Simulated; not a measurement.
# GaN (F-43m): Cu_Ga, q = −2, part 2 of 2

How does the lattice of GaN (F-43m) respond to Cu_Ga at charge −2, and which states lie at the filling edge? The model is a cell of 54 host atoms with 1 Ga taken out and 1 Cu put in.

Plane-wave PAW DFT, r2SCAN; relaxation and single points of a defect supercell at fixed charge in a uniform background.

So far: Starting point; Geometry, r2SCAN.

## (3) Single point

Level of this step: plane-wave PAW DFT, r2SCAN; single point of a charged defect supercell on the structure relaxed with r2SCAN; PAW set soft_1.

This run also reports how far each state near the gap is spread, and the spin density at the nuclei.

qm2_M2.point/input.yaml

```yaml
crystal:
  checkpoint: "../qm2_M2.relax.run"
  host: checkpoint
total_charge: -2
basis:
  ecutwfc: 500
  xc_grid: 2
hamiltonian:
  xc: r2scan
  pseudopotentials: { kind: paw, paw: { folder: soft_1 } }
kpoints:
  mp_grid: { grid: [2, 2, 2], shift: [0.5, 0.5, 0.5] }
magnetization:
  spin_polarized: true
  initial_magnetization: 2
  spin_locking: { lock_magnetization: hard }
scf:
  occupations: { method: fermi_dirac, width: 0.01 }
  max_iter: 60
output:
  forces: true
  eigenvalues: true
  charged_corrections:
    epsilon: 6.0
    static_epsilon: 10.56
    defect_position: [0.333333, 0.666667, 0.666667]
  eigenstates: { localisation: true }
  populations: true
  efg: {}
checkpoint:
  read: "../qm2_M2.relax.run"
  write: "../qm2_M2.point.run"
  compress: false
  write_wavefunctions: false
  write_every: 100000
```

Command:

```
> dft run input.yaml --threads 4 --pin off --max-ram 15073MiB --backend cpu --events-out ev --progress --plain --runs-dir out
```

Numbers of over 12 decimals in the logs are rounded to 6 here.

Log:

```text
[...]
crystal.checkpoint: the structure is that of <dir>, a `relax` run, at its step 11: its result, under r2scan at a charge of -2 e; 54 atoms read, 1 with a starting moment; crystal.structure_sha256 for this input is
[...]
Crystal: 54 atoms, lattice volume = 614.353 Å³
Basis set: ecut = 500 eV, 15593 PW (Γ), exchange–correlation on 144×144×144 points (8 copies of the dense FFT grid, shifted against one another)
Bands: 302, of which v1, the nominal top of the filled ones, is band 247 counted from 1 (246 counted from 0)
Symmetry: 1 space group operations
[...]
k-points: 4 of 8 (time reversal used)
[...]
Stability of the state it starts from, as read at its close in the collinear treatment: not read, because the mixer in use, unlike msr1, does not test its closes by its own steps (another_mixer); its run was given moments
Starting moments: Σ|m| = 2 μB on 1 of 54 sites; this step starts from the density that it was given
[...]
SCF iter   2: F=-115575.655750 eV  HF=-115575.655750 eV  |F-HF|=4.15e-8  |Δ(HF+E_count)|=   2.88e-8  Δρ=1.83e-6 (↑1.31e-6 ↓1.83e-6)  dr2=2.02e-8  dr2_τ=1.47e-10  dr2_m=7.59e-10  M=2.000 μB ∫|m|=2.112 μB  ethr=5.38e-12  ⟨swp⟩=1.0  Hψ=6836  notcnv=0
SCF 1 converged in 2 iterations: F = -115575.655750 eV  dr2 = 2.02e-8
[...]
this state was not tested for a lower state beside it, because the mixer in use, unlike msr1, does not test its closes by its own steps (another_mixer; see scf.mixing.algorithm and scf.lower_state_search)
SCF converged after 2 iterations
Magnetization: 2.0000 μB (248.0000 up, 246.0000 down)
Absolute magnetization: 2.0761 μB (∫|ρ↑−ρ↓|, with the PAW one-centre terms)
[...]
Per-site moments (μB) at R_I (Å): [(0.00338926, 0.802656), (0.022197, 0.804680), (0.00335313, 0.802726), [... 51 left out ...]
Free energy (F): -115575.655750 eV
[...]
Internal energy: -115575.655731 eV  (E = F + TS)
E sigma→0 (E₀):  -115575.655740 eV
Entropy (-TS):   -0.000019 eV (-0.000 meV/atom)
Fermi energy:    11.966296 (↑ 13.421579, ↓ 10.584762) eV
[...]
--- Forces (eV/Å), atoms counted from 1 ---
  atom   1  Ga    -0.00173910    -0.00045806     0.00097655
  atom   2  N      0.00049554    -0.00099219    -0.00017437
  [... 15 atoms left out ...]
  atom  18  N     -0.00547179    -0.00078526    -0.01270794
  [... 2 atoms left out ...]
  atom  21  Ga     0.00063017    -0.00216854     0.00164340
  [... 1 atom left out ...]
  atom  23  Ga    -0.00012272     0.00240858    -0.00013683
  [... 1 atom left out ...]
  atom  25  Ga    -0.00483787    -0.00020018     0.00153443
  [... 3 atoms left out ...]
  atom  29  Ga     0.00079734     0.00326022     0.00023283
  atom  30  N      0.00389876    -0.00651068    -0.00999859
  [... 3 atoms left out ...]
  atom  34  N      0.01617081     0.00099874    -0.00356861
  atom  35  Cu    -0.01081835     0.00318611     0.01145457
  atom  36  N      0.00063613    -0.00142287     0.00639104
  [... 16 atoms left out ...]
  atom  53  Ga     0.00168328    -0.00096194    -0.00167702
  [... 1 atom left out ...]
  max |Σ_I F_I| component: 4.55e-3 eV/Å
--- PAW observables at the nuclei: V_zz in 10²¹ V/m², potentials from the cell's mean, atoms counted from 1 ---
  [... 34 lines on atoms farther from the defect left out ...]
  atom  18  N  V_zz =    -2.477548   η = 0.2502   by run symmetry: allowed
            electrostatic potential = -518.434841 V   contact ρ = 1412.588863 e/Å³   contact ρ_s (e/Å³): all electrons +0.500545, valence +0.550538
  [... 4 lines on atoms farther from the defect left out ...]
  atom  21  Ga V_zz =    -2.182303   η = 0.2490   by run symmetry: allowed
[...]
atom  23  Ga V_zz =    -2.784119   η = 0.0655   by run symmetry: allowed
[...]
atom  25  Ga V_zz =    -1.682457   η = 0.4241   by run symmetry: allowed
[...]
atom  29  Ga V_zz =    -1.819206   η = 0.1453   by run symmetry: allowed
[...]
atom  30  N  V_zz =    +0.877573   η = 0.6660   by run symmetry: allowed
[...]
atom  34  N  V_zz =    -1.583353   η = 0.6059   by run symmetry: allowed
[...]
atom  35  Cu V_zz =   -17.008207   η = 0.8191   by run symmetry: allowed
[...]
atom  36  N  V_zz =    -2.227610   η = 0.3311   by run symmetry: allowed
[...]
atom  53  Ga V_zz =    -3.187447   η = 0.2532   by run symmetry: allowed
[...]
--- Charged-cell corrections in eV (Makov–Payne, q = -2.000 e, ε = 6.000 of the electrons, 10.560 with the ions) ---
[...]
E_corr1          = +1.630788  (monopole, q²α_M/2εL)
  F Makov-Payne    = n/a  (the rows are of the electrons' constant alone; dft place-levels tells what screens the charge)
[...]
--- Band table (eV; the first three rows and the last of 8) ---
[...]
[... further k-points left out ...]
--- Löwdin populations: 54 sites ---
  site symbol       q [e]    m [muB]
     0     Ga     12.2042     0.0168
     1      N      5.8274     0.0261
  [... 15 atoms left out ...]
    17      N      5.9350     0.0643
  [... 2 atoms left out ...]
    20     Ga     12.2221     0.0120
  [... 1 atom left out ...]
    22     Ga     12.2211     0.0125
  [... 1 atom left out ...]
    24     Ga     12.2197     0.0092
  [... 3 atoms left out ...]
    28     Ga     12.2168     0.0071
    29      N      5.8641     0.2389
  [... 3 atoms left out ...]
    33      N      5.9020     0.1483
    34     Cu     17.8675     0.4942
    35      N      5.9285     0.0781
  [... 16 atoms left out ...]
    52     Ga     12.2177     0.0093
  [... 1 atom left out ...]
  spilling = 0.001964 (of n_electrons = 494.000000)
```

Elapsed: 2.1 min, on 4 threads of Arm Neoverse V2, shared host; peak memory 5 GiB; 8 min of CPU time.

States next to the filling edge at the first k-point, on the run's own zero (eigenstates.tsv). The participation number counts the atoms that a state is spread over, of 54; bands count from 0.

```tsv
spin	band	energy (eV)	occupation	participation	largest share on	share
down	240	9.027	1.00	12.7	Cu35	0.23
down	241	9.191	1.00	10.1	Cu35	0.29
down	242	9.253	1.00	31.2	Cu35	0.07
down	243	9.291	1.00	14.1	Cu35	0.23
down	244	10.252	1.00	3.5	Cu35	0.49
down	245	10.507	1.00	4.2	Cu35	0.43
down	246	10.875	0.00	3.3	Cu35	0.51
down	247	12.335	0.00	52.9	N38	0.02
down	248	14.076	0.00	52.5	Ga37	0.03
down	249	14.117	0.00	49.6	Ga11	0.03
down	250	14.126	0.00	48.4	Ga27	0.03
up	242	9.127	1.00	28.4	Cu35	0.06
up	243	9.173	1.00	29.8	N38	0.05
up	244	9.715	1.00	8.0	Cu35	0.26
up	245	9.973	1.00	5.0	Cu35	0.39
up	246	10.190	1.00	5.1	Cu35	0.35
up	247	12.245	1.00	52.8	N2	0.02
up	248	14.002	0.00	52.6	Ga37	0.03
up	249	14.046	0.00	49.7	Ga11	0.03
up	250	14.053	0.00	48.6	Ga39	0.03
up	251	14.063	0.00	49.5	Ga27	0.03
up	252	14.585	0.00	43.1	Ga9	0.05
```

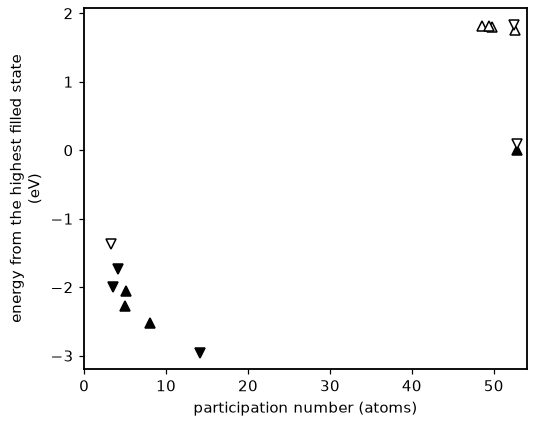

States next to the filling edge at the first k-point: energy against spread. Filled marks are occupied, open marks empty; triangles up and down are the spins.

Under r2SCAN at the first k-point of a 2×2×2 shifted mesh, the highest filled state is spin up, spread over 53 of 54 atoms, and the lowest empty one, 1.37 eV below it, is spin down, spread over 3 of 54 atoms.

Löwdin populations of the atoms near the centre, and their excess over far atoms of the same element, which can also hold differences between inequivalent host sites (the log counts sites from 0):

```tsv
atom	distance from the centre (Å)	electrons	excess
Cu35	0.01	17.867	-
N30	1.98	5.864	0.035
N34	2.01	5.902	0.073
N36	2.01	5.929	0.100
N18	2.03	5.935	0.106
Ga25	3.15	12.220	0.016
Ga53	3.15	12.218	0.014
Ga21	3.16	12.222	0.018
```

The largest moments in the atoms' spheres: Cu35 0.52, N30 0.15, N34 0.10, N36 0.06, N18 0.05, N20 0.04 μB.

Contact couplings A = (2/3) μ0 ge μB gN μN ρs / (2S h), for each element's most abundant magnetic isotope:

```tsv
atom	isotope	distance from the centre (Å)	contact spin density (e/Å³)	A (MHz)
Ga3	69Ga	4.50	1.14	91.0
Ga7	69Ga	4.49	1.14	90.9
Ga39	69Ga	4.49	1.14	90.9
Ga1	69Ga	4.50	1.14	90.5
Ga45	69Ga	4.50	1.13	90.3
Ga43	69Ga	4.49	1.13	89.9
Ga37	69Ga	5.50	1.02	80.9
Ga9	69Ga	5.50	0.995	79.3
Ga19	69Ga	5.50	0.980	78.1
Ga41	69Ga	5.50	0.968	77.2
```

From the caveats of place-levels on the r2SCAN run of this state at a 2×2×2 shifted mesh, each cut to its opening words:

- charge −2 (2 μB): it parts from the run at its places by a charge that spreads by about 2.3 Å along one vector (1.3 Å or more is wide), by its potential at epsilon 6, taken for [...]
- charge −2 (2 μB): its alignment with the host at atomic sites is doubtful: the mean over the far sites moves by +0.0622 eV from their farther parts to their nearer, more than [...]
- charge −2 (2 μB): its moments are held at its close (magnetization.spin_locking), by a field of 1.298 eV a Bohr magneton, and its energy and levels are of the state that this [...]
- charge −2 (2 μB): flagged: stability check not made

## (4) Results

```yaml
charge: −2
total_moment: 2.00 μB, locked in the input
energy_over_the_lowest_state_of_this_charge_uncorrected: 1.95 eV
energy_gained_in_the_first_finished_relaxation_of_this_state_as_set_up: 1.64 eV, from the randomly displaced start
largest_displacement_from_the_ideal_sites: 0.08 Å
neighbours_of_cu35: N 1.98, N 2.00, N 2.02, N 2.03, Ga 3.15, Ga 3.15, Ga 3.16, Ga 3.16, Ga 3.16, Ga 3.16, Ga 3.17, Ga 3.17, Ga 3.17, Ga 3.17 Å
move_of_cu35_off_its_site: 0.01 Å
highest_filled_state_at_the_first_k_point: spin up, spread over 53 of 54 atoms
lowest_empty_state_at_the_first_k_point: 1.37 eV below it, spin down, spread over 3 of 54 atoms
largest_moment_in_an_atom_s_sphere: 0.52 μB on Cu35
```

At charge −2 the cell relaxes by 1.64 eV from its start (a figure that depends in part on that start) in its first finished relaxation; after the last one (r2SCAN) atoms stand up to 0.08 Å from the ideal sites; at the first k-point the highest filled state is spread over 53 of 54 atoms and the lowest empty one lies 1.37 eV below it. place-levels (r2SCAN) holds charge −2 at 0 μB (lowest) and 2 μB (1.78 eV over the lowest), and puts (−1/−2) at 2.17 eV (with band filling) above the valence top, with a gap of 2.17 eV. Another run of this charge, with another spin or start, lies 1.95 eV lower under r2SCAN at a 2×2×2 shifted mesh, so this is not the ground state. The energy fell by 1.635 eV from the randomly displaced start; against the sites as typed, N18 ends farthest off, by 0.08 Å, once the mean shift is taken out. Keep in mind: r2SCAN makes the gap too small and tends to spread out bound carriers.

[Logs are printed without paths, hosts, clocks, repeated set-up lines and the standing remarks that a program may print on its own settings, such as how far it seeks lower states.]

[Hosts, paths, dates, database ids (printed as entryN), source tags and the programs' standing remarks are cut or masked in the printed files.]

[A defect's name tells the site on which it was built; relaxed atoms can leave that site.]

[For some hosts the program warned that the k-mesh of the response run may be too coarse for force constants and the static dielectric constant; such warnings are not shown here.]
